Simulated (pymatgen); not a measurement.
# Ti₂Ni: X-ray and neutron lines compared

Ti₂Ni in the cubic space group Fd3̄m; a = 11.319 Å. Both patterns were computed from this one structure by kinematic theory, for Mo Kα radiation (0.7107 Å) and neutrons of 2.41 Å (nuclear scattering alone). The axis Q = 4π sin θ/λ doesn’t depend on the wavelength, so lines of the same planes stand at the same place.

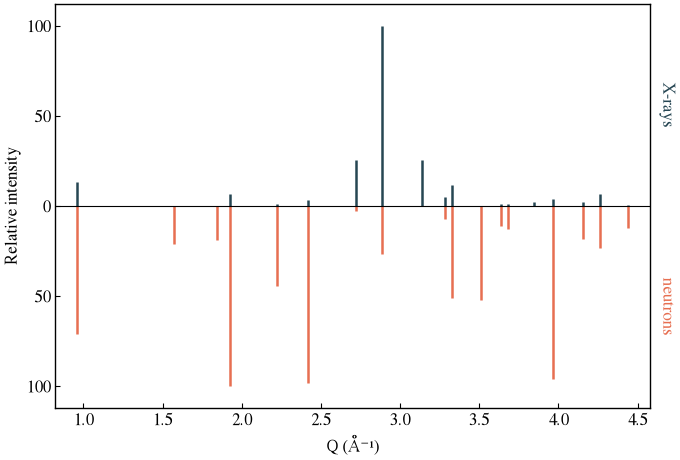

In the range that both cover, (511) (d = 2.178 Å) is the strongest line with X-rays and (222) (d = 3.268 Å) with neutrons. (331) goes from 3 % with X-rays to 98 % with neutrons. (511) goes from 100 % with X-rays to 27 % with neutrons. X-rays scatter from electrons, so Ni with 28 of them outweighs Ti with 22, and the atoms' scattering falls off towards high Q. Neutrons scatter from nuclei, without such a fall-off, and with scattering lengths that have nothing to do with the number of electrons: 10.3 fm for Ni and −3.4 fm for Ti. The negative sign of Ti means a phase opposite to that of the other nuclei. Both patterns are scaled to their strongest line in the range shown; lines under about 0.5 % are missing.

Wall times of the underlying runs (pymatgen, Ti2Ni), all on 1 thread of Arm Neoverse V2, shared host:

| run | wall time |
| --- | --- |
| X-ray powder pattern | 1.5 s |
| neutron powder pattern | 1.6 s |
